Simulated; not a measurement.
# Zone-centre vibrations of CH₄

CH₄, cubic, space group I4̄3m (No. 217); a = 4.253 Å. The modes were computed with LDA by linear response (a plane-wave cutoff of 1116 eV and 8 × 8 × 8 k-points). Each line is drawn with a width of 6 cm⁻¹, chosen for the plot; the lines are those of transverse modes, and the longitudinal ones of polar modes lie higher.

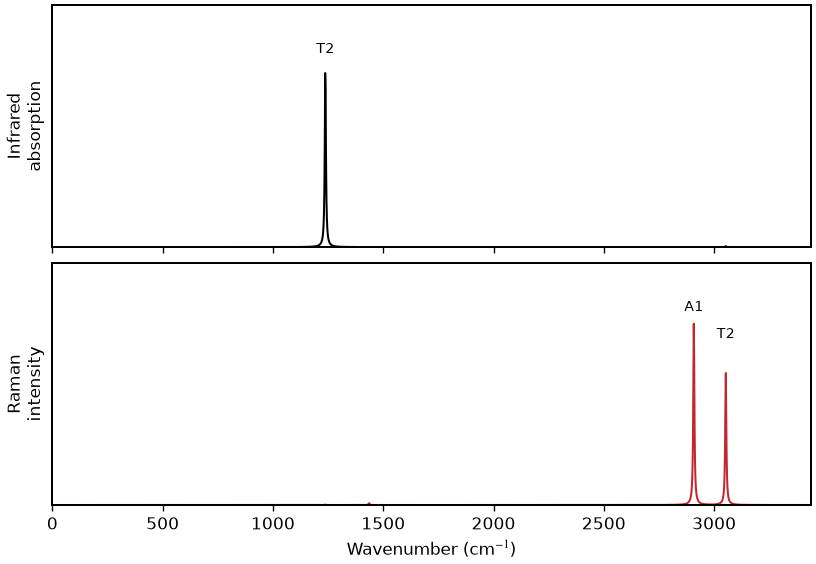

Of the 15 modes at the zone centre three are acoustic. The other 12 lie at five frequencies. Only the T2 mode at 1237.6 cm⁻¹ shows in the infrared spectrum. In the Raman spectrum the A1 mode at 2908.1 cm⁻¹ is the strongest. The mode at 212 cm⁻¹ has next to no strength in either spectrum. The vibrations raise the dielectric constant from 2.20 (electrons alone) to 2.23.

| frequency (cm⁻¹) | modes | symmetry | infrared (strongest = 100) | Raman (strongest = 100) |
| --- | --- | --- | --- | --- |
| 212.0 | 3 | T1 | 0 | 0 |
| 1237.6 | 3 | T2 | 100 | 0.2 |
| 1435.7 | 2 | E | 0 | 1.0 |
| 2908.1 | 1 | A1 | 0 | 100 |
| 3052.9 | 3 | T2 | 0.5 | 72 |

The structure is taken as given: this run doesn't tell whether it is the form that the compound takes at room conditions.

Measured cost: 60 s on 4 threads of Arm Neoverse V1, shared host (DFPT phonons and Raman tensors, LDA, H4C, 5 atoms, k-mesh 8×8×8, cutoff 1115.7 eV).
